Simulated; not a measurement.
# Neighbours in BaO, shell by shell

BaO (space group Fm3̄m, No. 225), with a = 5.434 Å. Cell and atoms were relaxed with LDA.

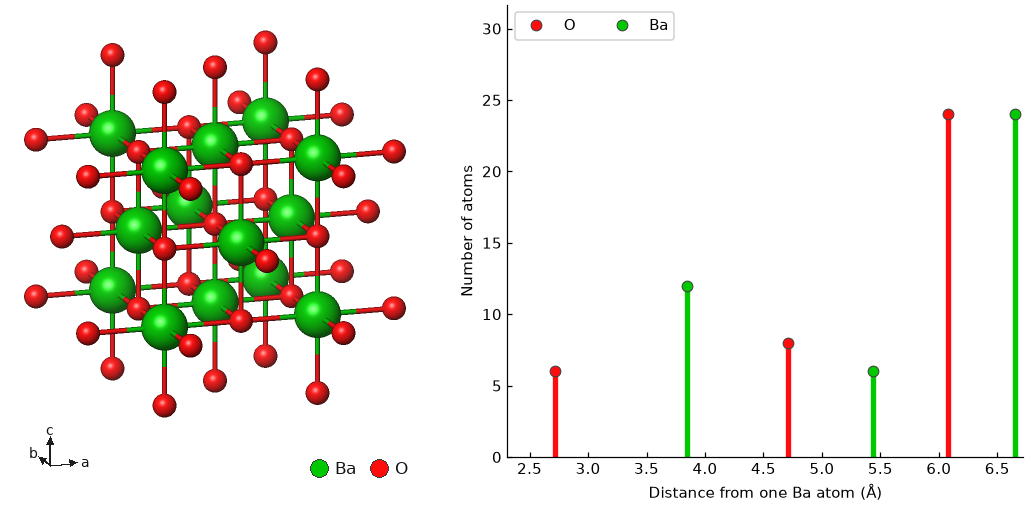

Counting outward from one Ba, the atoms come in shells: 6 O at 2.72 Å, 12 Ba at 3.84 Å, 8 O at 4.71 Å and 6 Ba at 5.43 Å. A pair distribution function has its peaks at these distances, each broadened by the atoms' motion. The nearest other Ba atoms lie 3.84 Å away, 1.41 times as far as the first shell.

| distance (Å) | element | atoms |
| --- | --- | --- |
| 2.717 | O | 6 |
| 3.843 | Ba | 12 |
| 4.706 | O | 8 |
| 5.434 | Ba | 6 |
| 6.076 | O | 24 |
| 6.655 | Ba | 24 |

Run time: 2.2 s on 4 threads of Arm Neoverse N1, shared host (cell relaxation, LDA, BaO, 2 atoms, k-mesh 8×8×8, cutoff 420 eV).
